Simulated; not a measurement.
## How BaTiO3 absorbs and reflects light

Aim: the dielectric function of BaTiO3, and the optical constants that follow from it. The cell comes from an older database entry, whose edges can differ from later determinations, mostly by under a per cent.

Method: DFT, PBE, plane-wave PAW, default files, scalar-relativistic, independent-particle optical response without local fields.

The database entry behind the starting cell differs from later determinations by our own check (c/a about 0.6 % short), so it need not match the best structure at ambient conditions.

**1. The starting structure**

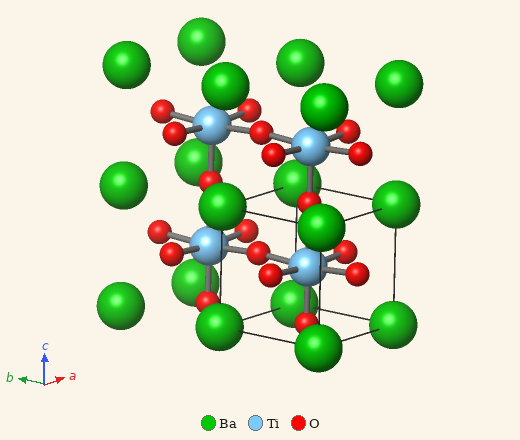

The cell as given, from a free direction (barium green, titanium blue, oxygen red). 1×2×2 cells are drawn. Some periodic images of atoms are drawn too.

**2. Ground state and bands**

The self-consistent density comes first; it also tells whether there is a gap, which decides the occupations and the need for a Drude term.

This step: DFT, PBE, plane-wave PAW, default files, scalar-relativistic, ground state.

The input, input.yaml:

```yaml
crystal:
  lattice:
    - [3.9998, 0.0, 0.0]
    - [0.0, 3.9998, 0.0]
    - [0.0, 0.0, 4.018]
  atoms:
    - { symbol: Ba, position: [0.0, 0.0, 0.0] }
    - { symbol: Ti, position: [0.5, 0.5, 0.49] }
    - { symbol: O, position: [0.0, 0.5, 0.517] }
    - { symbol: O, position: [0.5, 0.0, 0.517] }
    - { symbol: O, position: [0.5, 0.5, 0.019] }
kpoints:
  mp_grid: { grid: [6, 6, 6] }
  band_path:
    path:
      - [[0.0, 0.0, 0.0], [0.0, 0.5, 0.0], [0.5, 0.5, 0.0], [0.0, 0.0, 0.0], [0.0, 0.0, 0.5], [0.0, 0.5, 0.5], [0.5, 0.5, 0.5], [0.0, 0.0, 0.5]]
      - [[0.0, 0.5, 0.0], [0.0, 0.5, 0.5]]
      - [[0.5, 0.5, 0.0], [0.5, 0.5, 0.5]]
    npoints: 6
scf:
  occupations: { method: fermi_dirac, width: 0.05 }
  n_extra_bands: 9
hamiltonian:
  xc: pbe
  pseudopotentials: { kind: paw }
output:
  forces: true
  stress: true
  populations: true
  write_bands: true
  write_density: true
  write_potential: true
  elf: true
  volumetric_format: npy
```

The run is started by

```bash
dft run input.yaml --threads 4 --pin off --max-ram 8192MiB --backend cpu --events-out ev --progress --plain --runs-dir out
```

Numbers of over 12 decimals in the logs are rounded to 6 here.

The program printed:

```text
scf.n_extra_bands = 9 over 20 filled bands (N_el = 40.0): the run solves 29 bands
Engine: dft, x86_64-unknown-linux-gnu
Pseudopotentials: kind: paw
Pseudopotential: Ba, paw, valence charge 10, recommended cutoff 420 eV (normal), Ba.paw
Pseudopotential: Ti, paw, valence charge 12, recommended cutoff 420 eV (normal), Ti.paw
Pseudopotential: O, paw, valence charge 6, recommended cutoff 420 eV (normal), O.paw
Functional definition: PBE
  parameter kappa = 0.804
  parameter beta = 0.066725
  exchange = pbe_x(kappa = kappa, mu = beta*pi^2/3)
  correlation = pbe_c(beta = beta)
Crystal: 5 atoms, lattice volume = 64.282 Å³
Basis set: ecut = 420 eV, 1237 PW (Γ), exchange–correlation on 54×54×54 points (8 copies of the dense FFT grid, shifted against one another)
Bands: 29, of which v1, the nominal top of the filled ones, is band 20 counted from 1 (19 counted from 0)
Symmetry: 8 space group operations
Space group: P4mm (ITA 99), of the structure as read, at distance tolerance 4.0e-5 Å
k-points: 40 of 216 (time reversal used)
Non-local potential: Ba, projectors of the file, l = 0: 3, l = 1: 2, l = 2: 2, l = 3: 2
Non-local potential: Ti, projectors of the file, l = 0: 3, l = 1: 2, l = 2: 3, l = 3: 1
Non-local potential: O, projectors of the file, l = 0: 2, l = 1: 2, l = 2: 1
PAW form: soft (Blöchl's): semilocal exchange-correlation on the pseudo side does not see the compensation charge
PAW one-centre angular grid: Ba, 194 points (default); XC on 64 Gauss nodes
PAW one-centre angular grid: Ti, 590 points (default); XC on 64 Gauss nodes
PAW one-centre angular grid: O, 110 points (default); XC on 64 Gauss nodes
Initial density: superposition of atomic densities (neutral atoms: chi_scale 0, normalization atom), corrected by the library's trained network
Initial wavefunctions: pseudopotential atomic-orbital guess
Functional: x = pbe(κ = 0.804, μ = 0.219515), c = pbe(β = 0.066725)
SCF iter   1: F=—  HF=-10159.577783 eV  |F-HF|=—  |Δ(HF+E_count)|=         —  Δρ=1.58e-3  dr2=9.74e-4  ethr=1.77e-3  ⟨swp⟩=6.6  Hψ=5991  notcnv=0  defer=14
preconditioner: auto → Resta (q_TF=auto, 2.521 Å⁻¹)  ε∞=4.7  [insulator: Δε(μ)=1.818 eV  Ē_g=13.608 eV  σ=0.050 eV  W_gap=1.00  n_scr=18 (ndim 8)  ℏωp=26.2 eV  f_vac=0.000  D(μ)=0.00/eV (n_scr^D=0)  ε∞_Penn≈4.7]
SCF iter   2: F=—  HF=-10159.578157 eV  |F-HF|=—  |Δ(HF+E_count)|=   3.74e-4  Δρ=8.11e-4  dr2=2.85e-4  ethr=2.43e-6  ⟨swp⟩=2.0  Hψ=2142  notcnv=0  defer=53
SCF iter   3: F=—  HF=-10159.578300 eV  |F-HF|=—  |Δ(HF+E_count)|=   1.42e-4  Δρ=2.06e-4  dr2=2.69e-5  ethr=7.11e-7  ⟨swp⟩=2.7  Hψ=1611  notcnv=0  defer=53
SCF iter   4: F=—  HF=-10159.577572 eV  |F-HF|=—  |Δ(HF+E_count)|=   7.28e-4  Δρ=7.58e-5  dr2=5.23e-6  ethr=6.71e-8  ⟨swp⟩=2.0  Hψ=1803  notcnv=0  defer=53
SCF iter   5: F=—  HF=-10159.577571 eV  |F-HF|=—  |Δ(HF+E_count)|=   1.05e-6  Δρ=2.61e-5  dr2=1.24e-7  ethr=1.31e-8  ⟨swp⟩=2.4  Hψ=1607  notcnv=0  defer=53
SCF iter   6: F=-10159.577571 eV  HF=-10159.577571 eV  |F-HF|=1.26e-10  |Δ(HF+E_count)|=   1.07e-7  Δρ=3.03e-6  dr2=5.16e-9  ethr=2.50e-10  ⟨swp⟩=13.8  Hψ=8772  notcnv=0
SCF 1 converged in 6 iterations: F = -10159.577571 eV  dr2 = 5.16e-9
  greatest PAW one-centre occupation: 0.999 electrons in one spin orbital (limit 2), on the Ti atom at site 1 (counted from 0), in its partial waves of l = 0
NSCF: frozen V_eff on 57 k-points
SCF converged after 6 iterations
Free energy (F): -10159.577571 eV
Harris-Foulkes:  -10159.577571 eV  (|F-HF|=1.26e-10)
Internal energy: -10159.577571 eV  (E = F + TS)
E sigma→0 (E₀):  -10159.577571 eV
Fermi energy:    11.240579 eV
--- Per-component energies (eV) ---
  E_band       = -141.292407
  E_kinetic    = 970.190935
  E_local      = -2101.870573  (includes V_loc(G=0)·N_el)
  E_nonlocal   = 203.558822
  E_hartree    = 821.007567
  E_xc         = -491.545585
  E_vxc        = -546.243307  (∫ρ·V_xc dr)
  E_paw        = -6744.548214  (= ΣΔE_a)
  E_vpaw       = -308.951075  (= ΣTr[D̂ρ^β])
  E_aug_tail   = 0.007416  (compensation charges beyond the density's cutoff)
  E_ewald      = -2816.377938
  E_smearing   = -0.000000  (= −TS)
  E_closure    = 0.000000  (closes the sum)
  Σ components = -10159.577571   (vs F -10159.577571, Δ=0.00e0)
--- Forces (eV/Å), atoms counted from 1 ---
  atom   1  Ba     0.00000000     0.00000000     0.04195582
  atom   2  Ti    -0.00000000     0.00000000    -0.15147706
  atom   3  O     -0.00000000    -0.00000000    -0.10101090
  atom   4  O     -0.00000000     0.00000000    -0.10101090
  atom   5  O      0.00000000     0.00000000     0.31154696
  max |Σ_I F_I| component: 3.93e-6 eV/Å
--- Stress (GPa, compression-positive) ---
        2.133056       0.000000       0.000000
        0.000000       2.133056       0.000000
        0.000000       0.000000       3.018253
  P = ⅓ Tr σ = 2.4281 GPa (24.281 kbar)
--- Band table (eV; the first three rows and the last of 40) ---
  k-point 0: bands = [... 16 lower, 9.1492, 10.0357, 10.0503, 10.0503, 12.1381, 12.3491, 12.3491, 14.3308, ... 5 higher]
  k-point 1: bands = [... 16 lower, 8.9393, 9.4845, 9.9331, 9.9331, 12.1690, 12.7848, 12.7848, 14.3298, ... 5 higher]
  k-point 2: bands = [... 16 lower, 8.5742, 8.7124, 9.7284, 9.7284, 12.2325, 13.5425, 13.5425, 14.3302, ... 5 higher]
  k-point 39: bands = [... 16 lower, 7.9500, 10.2185, 10.2185, 10.3021, 14.5083, 14.5083, 14.5102, 16.9426, ... 5 higher]
--- Löwdin populations: 5 sites ---
  site symbol       q [e]
     0     Ba      8.2269
     1     Ti     10.7888
     2      O      6.8830
     3      O      6.8830
     4      O      6.8619
  spilling = 0.008910 (of n_electrons = 40.000000)
```

Run time: 2.2 s. Hardware: 4 threads of Intel Xeon Platinum 8559C (Emerald Rapids), shared host; peak memory 0.65 GiB; 7.8 s of CPU time.

Numbers from this step:

* free energy: -10159.5776 eV
* Fermi energy: 11.24 eV
* gap by band count: 1.836 eV
* electrons: 40
* symmetry operations: 8
* pressure: 2.428 GPa
* volume: 64.28 Å³
* gap on the path: 1.836 eV
* least direct gap on the path: 2.088 eV

There is a gap, 1.84 eV on the path, so no carriers' term is needed. The cell is left with a pressure of 2.4 GPa and forces up to 0.31 eV/Å, as it stands unrelaxed at this level.

The electronic bands at the labelled points (eV, zero at the Fermi level; v1 is the highest filled band, c1 the lowest empty one):

```
    point     v4     v3     v2     v1    c1    c2    c3    c4
        Γ  -2.09  -1.21  -1.19  -1.19  0.90  1.11  1.11  3.09
        X  -2.75  -2.64  -1.84  -1.74  1.22  2.59  2.63  3.15
        M  -2.67  -1.87  -1.87  -0.99  2.65  2.65  3.05  3.81
        Γ  -2.09  -1.21  -1.19  -1.19  0.90  1.11  1.11  3.09
        Z  -2.83  -2.83  -1.60  -1.60  1.02  2.65  2.65  3.09
        R  -2.63  -1.80  -1.79  -1.07  2.62  2.67  3.04  3.93
        A  -3.29  -1.02  -1.02  -0.94  3.27  3.27  3.27  5.70
        Z  -2.83  -2.83  -1.60  -1.60  1.02  2.65  2.65  3.09
jump to X  -2.75  -2.64  -1.84  -1.74  1.22  2.59  2.63  3.15
        R  -2.63  -1.80  -1.79  -1.07  2.62  2.67  3.04  3.93
jump to M  -2.67  -1.87  -1.87  -0.99  2.65  2.65  3.05  3.81
        A  -3.29  -1.02  -1.02  -0.94  3.27  3.27  3.27  5.70
```

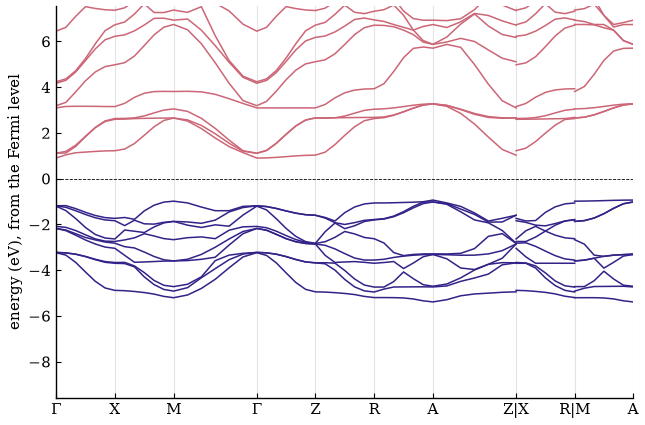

Electronic bands along the path; lines of filled and empty bands in two colours.

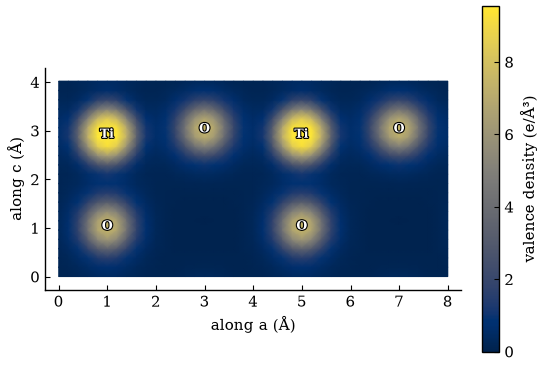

Valence density in the ac plane at fractional y = 0.500, with atoms of Ti and O within 0.2 Å of it. It is the smooth field of the valence electrons, not physical close to the nuclei. The map starts off the cell's origin, so that atoms lie inside it.

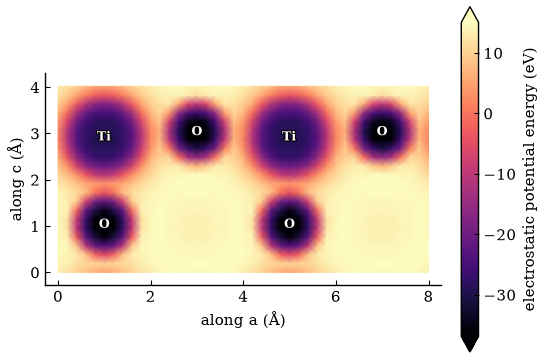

Electrostatic potential energy in the ac plane at fractional y = 0.500, with atoms of Ti and O within 0.2 Å of it. With pseudopotentials it is smooth inside the atoms' cores, unlike the true potential. The map starts off the cell's origin, so that atoms lie inside it.

**3. Spectrum**

With the density converged, the vertical transitions are summed over the zone.

This step: DFT, PBE, plane-wave PAW, default files, scalar-relativistic, independent-particle optical response without local fields.

input.yaml, the sections that differ from step 2:

```yaml
kpoints:
  mp_grid: { grid: [6, 6, 6] }
scf:
  occupations: { method: fixed }
output:
  optics:
    e_range: [0, 20]
    de: 0.05
    sigma: 0.15
    nscf_kmesh: { grid: [6, 6, 6] }
    bands: { spectra_wanted_up_to: 20 }
# crystal, hamiltonian: as in step 2
```

The program printed:

```text
[...]
Crystal: 5 atoms, lattice volume = 64.282 Å³
Basis set: ecut = 420 eV, 1237 PW (Γ)
Bands: 25, of which v1, the nominal top of the filled ones, is band 20 counted from 1 (19 counted from 0)
Symmetry: 8 space group operations
[...]
k-points: 40 of 216 (time reversal used)
[...]
SCF iter   1: F=—  HF=-10159.577783 eV  |F-HF|=—  |Δ(HF+E_count)|=         —  Δρ=1.57e-3  dr2=9.48e-4  ethr=1.77e-3  ⟨swp⟩=4.3  Hψ=4219  notcnv=0  defer=74
[...]
SCF iter  10: F=-10159.578205 eV  HF=-10159.578205 eV  |F-HF|=3.64e-12  |Δ(HF+E_count)|=  1.82e-11  Δρ=4.47e-8  dr2=1.72e-12  ethr=1.00e-12  ⟨swp⟩=9.5  Hψ=4334  notcnv=0
SCF 1 converged in 10 iterations: F = -10159.578205 eV  dr2 = 1.72e-12
[...]
NSCF: frozen V_eff on 40 k-points
output.optics: what the bands over the 56 summed would add to eps1, eps2 and the energy-loss function is held between a lower and an upper bound (7 Lanczos steps). eps1, eps2 and their loss function (loss_summed_bands) are given on every row as the summed bands alone make them. Along an axis, on a row where the two bounds hold the loss function to about 1 % of the greater of itself and 0.5 % of |1/eps|, its cell (loss_completed) is given, with the completed eps1 and eps2 that it is formed of (a cell that is left empty reads nan in the table and null in the record). The two bounds hold it so along every axis on all 401 rows up to 20.000 eV. [rest of the remark cut]
SCF converged after 10 iterations
Free energy (F): -10159.578205 eV
[...]
Internal energy: -10159.578205 eV  (E = F + TS)
E sigma→0 (E₀):  -10159.578205 eV
Fermi energy:    10.302115 eV
[...]
--- Band table (eV; the first three rows and the last of 40) ---
  k-point 0: bands = [... 16 lower, 9.1493, 10.0358, 10.0502, 10.0502, 12.1378, 12.3488, 12.3488, 14.3317, ... 1 higher]
  k-point 1: bands = [... 16 lower, 8.9394, 9.4846, 9.9331, 9.9331, 12.1687, 12.7845, 12.7845, 14.3308, ... 1 higher]
  k-point 2: bands = [... 16 lower, 8.5743, 8.7124, 9.7283, 9.7283, 12.2322, 13.5422, 13.5422, 14.3312, ... 1 higher]
  k-point 39: bands = [... 16 lower, 7.9500, 10.2186, 10.2186, 10.3021, 14.5080, 14.5080, 14.5099, 16.9427, ... 1 higher]
```

It took 19 s on 4 threads; peak memory 1.3 GiB.

This step gave:

| Property | Result |
| --- | --- |
| electronic dielectric constant ε∞, mean over x, y and z (by symmetry where fewer were run) | 6.612 |
| absorption onset, first axis (α over 10⁴ cm⁻¹, or the direct gap if that lies higher) | 2.092 eV |
| main peak of Im epsilon, first axis | 4.147 eV |
| centre of weight of the strongest loss peak in the window | 13.37 eV |
| photocurrent from vertical transitions in a film 500 nm thick on a perfect mirror (two passes), AM1.5G, no front reflection, all carriers collected | 12.17 mA/cm² |
| least direct gap on the mesh | 2.088 eV |
| bands summed | 56 |
| spectra valid up to | 26.77 eV |
| program's estimate of the k-sum error in Im epsilon | 0.09 % |
| electrons in the f-sum | 26.47 |

The Im ε has structure finer than the step of the table below, so its rows give means over 1 eV, whole bins alone (the curve runs from 0 to 20 eV). Peaks (eV: height): E ∥ x or y 4.2: 9.58, 7.0: 4.70, 8.8: 5.31, 19.0: 5.04; E ∥ z 4.2: 10.1, 8.8: 5.31, 19.0: 4.92.

Table of Im ε by photon energy; means over each step:

```
photon energy (eV)  E ∥ x or y  E ∥ z
                 1           0      0
                 2       0.482  0.113
                 3        4.10   2.72
                 4        8.14   8.37
                 5        3.89   4.52
                 6        2.89   3.21
                 7        4.29   4.48
                 8        3.99   4.26
                 9        4.77   4.98
                10        4.41   4.33
                11        3.39   3.34
                12        2.43   2.43
                13        1.16   1.16
                14       0.777  0.746
                15       0.651  0.634
                16        1.30   1.25
                17        2.09   2.01
                18        3.91   3.95
                19        4.36   4.30
```

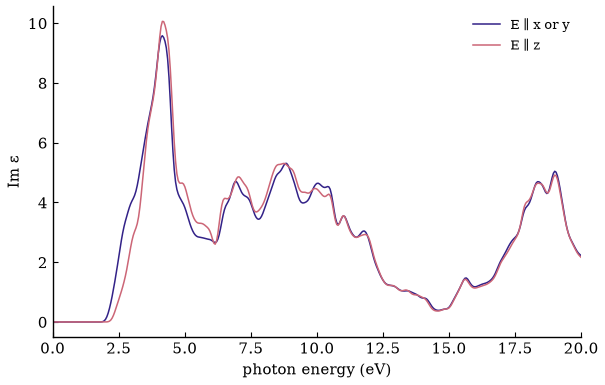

Im ε, plotted against photon energy.

Re ε against photon energy:

```
photon energy (eV)  E ∥ x or y     E ∥ z
                 0        6.69      6.47
                 1        6.97      6.69
                 2        8.56      7.69
                 3        9.10      9.89
                 4        6.50      7.86
                 5        1.84      2.11
                 6        3.41      3.15
                 7        3.12      3.41
                 8        3.34      3.29
                 9        1.36      1.42
                10        1.12     0.659
                11     -7.1e-4   -0.0602
                12      -0.863    -0.814
                13      0.0640  -0.00227
                14       0.653     0.556
                15        1.86      1.80
                16        2.03      1.99
                17        2.92      2.90
                18        2.43      2.38
                19     -0.0238   -0.0484
                20       -1.02    -1.000
```

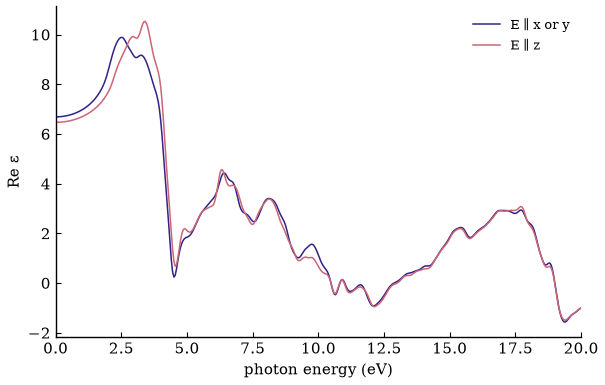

Re ε against photon energy.

Refractive index n and extinction k against photon energy:

```
photon energy (eV)  n, E ∥ x or y  k, E ∥ x or y  n, E ∥ z  k, E ∥ z
                 0           2.59              0      2.54         0
                 2           2.92         0.0155      2.77    1.5e-4
                 4           2.97           1.52      3.15      1.44
                 6           1.97          0.695      1.93     0.756
                 8           2.04          0.916      2.06     0.977
                10           1.72           1.35      1.61      1.39
                12          0.979           1.35      1.01      1.35
                14          0.919          0.437     0.879     0.467
                16           1.48          0.398      1.46     0.389
                18           1.88           1.05      1.88      1.08
                20          0.844           1.31     0.831      1.30
```

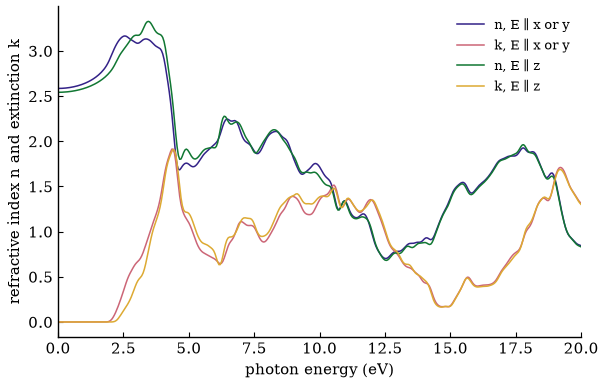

Refractive index n and extinction k against photon energy.

Values under 1 per cm are given as 1. The absorption coefficient by photon energy:

```
photon energy (eV)  E ∥ x or y (1/cm)  E ∥ z (1/cm)
              0.00                  1             1
              1.00                  1             1
              2.00               3137          31.1
              3.00              2.0e5         1.3e5
              4.00              6.2e5         5.8e5
              5.00              5.6e5         6.1e5
              6.00              4.2e5         4.6e5
              7.00              7.9e5         8.0e5
              8.00              7.4e5         7.9e5
              9.00              1.3e6         1.3e6
             10.00              1.4e6         1.4e6
             11.00              1.5e6         1.5e6
             12.00              1.6e6         1.6e6
             13.00              9.7e5         1.0e6
             14.00              6.2e5         6.6e5
             15.00              2.7e5         2.7e5
             16.00              6.5e5         6.3e5
             17.00              1.0e6         9.8e5
             18.00              1.9e6         2.0e6
             19.00              3.1e6         3.0e6
             20.00              2.7e6         2.6e6
```

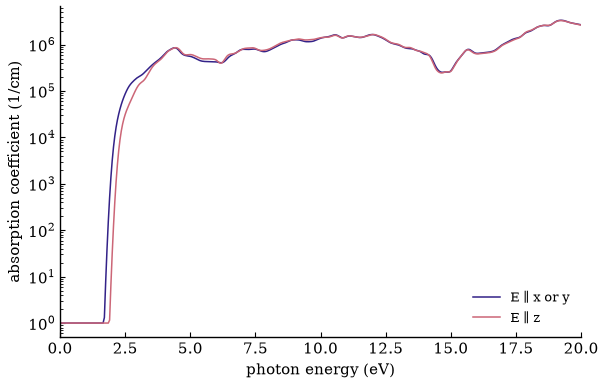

Absorption coefficient, plotted against photon energy.

The reflectivity at normal incidence has structure finer than the step of the table below, so its rows give means over 1 eV, whole bins alone (the curve runs from 0 to 20 eV). Peaks (eV: height): E ∥ x or y 4.3: 36.8, 7.0: 22.6, 8.9: 26.4, 10.6: 30.6, 12.2: 32.8, 19.4: 38.9; E ∥ z 4.4: 36.8, 7.0: 23.2, 10.6: 29.9, 12.2: 33.3, 19.4: 38.3.

Reflectivity at normal incidence against photon energy; means over each step:

```
photon energy (eV)  E ∥ x or y (%)  E ∥ z (%)
                 1            20.4       19.6
                 2            24.2       22.4
                 3            28.4       28.0
                 4            33.9       34.4
                 5            20.8       23.0
                 6            16.1       17.3
                 7            21.3       22.0
                 8            20.0       21.0
                 9            24.8       25.9
                10            25.0       25.9
                11            27.0       27.0
                12            29.2       29.5
                13            16.3       17.5
                14            5.39       5.83
                15            3.45       3.27
                16            6.91       6.59
                17            11.8       11.5
                18            20.2       20.4
                19            31.6       31.5
```

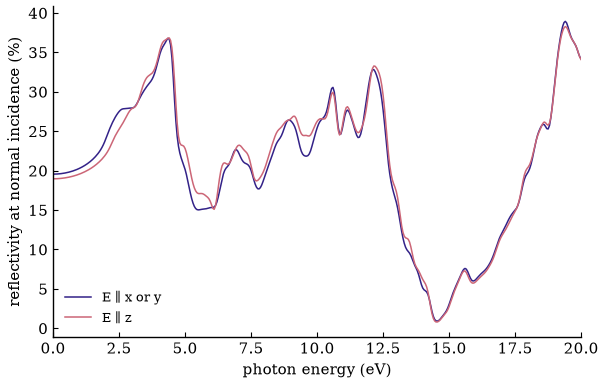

Reflectivity at normal incidence, plotted against photon energy.

Optical constants at common wavelengths, from n + ik = √ε:

```
wavelength (nm)  n xy   k xy  R (%) xy     1/α xy   n z    k z  R (%) z      1/α z
           1550  2.62  0.000      20.0  over 1 mm  2.57  0.000     19.3  over 1 mm
           1064  2.66  0.000      20.6  over 1 mm  2.60  0.000     19.8  over 1 mm
            633  2.90  0.008      23.7     6.0 µm  2.76  0.000     21.9     924 µm
            405  3.09  0.674      28.0      48 nm  3.17  0.461     28.0      70 nm
            308  2.94  1.563      34.6      16 nm  3.13  1.486     35.0      16 nm
            248  1.75  1.098      20.1      18 nm  1.88  1.202     22.8      16 nm
            193  2.24  0.773      19.2      20 nm  2.26  0.881     20.8      17 nm
```

Rows near the edge hang on the gap, which this functional as a rule makes too small, and phonon-assisted absorption is left out.

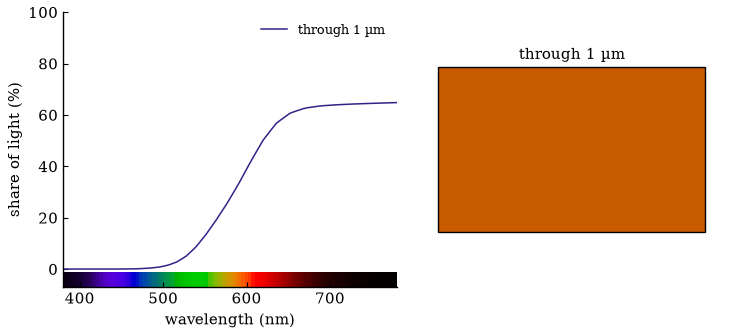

Light through 1 µm across the visible range, with the colour that it makes of daylight (sRGB).

A film 1 µm thick would pass 19 % of daylight and look orange in transmission (x = 0.580, y = 0.415). A larger true gap would move the edge to shorter wavelengths and change the colour.

At 1064 nm the birefringence n(z) − n(x) is -0.058: the crystal is uniaxial negative at this level.

The f-sum over the summed bands holds 26.5 of the cell's 40 electrons outside the frozen cores, 16 of which lie in bands more than 12 eV below the Fermi level, whose transitions come at higher energies. Up to 20 eV the strength has a mean oscillator energy of 8.2 eV, well above the main peak, so higher transitions carry much of it.

(Continued in part 2 of 2.)

[Logs are printed without paths, hosts, clocks, repeated set-up lines and the standing remarks that a program may print on its own settings, such as how far it seeks lower states.]

[Hosts, paths, dates, database ids (printed as entryN), source tags and the programs' standing remarks are cut or masked in the printed files.]
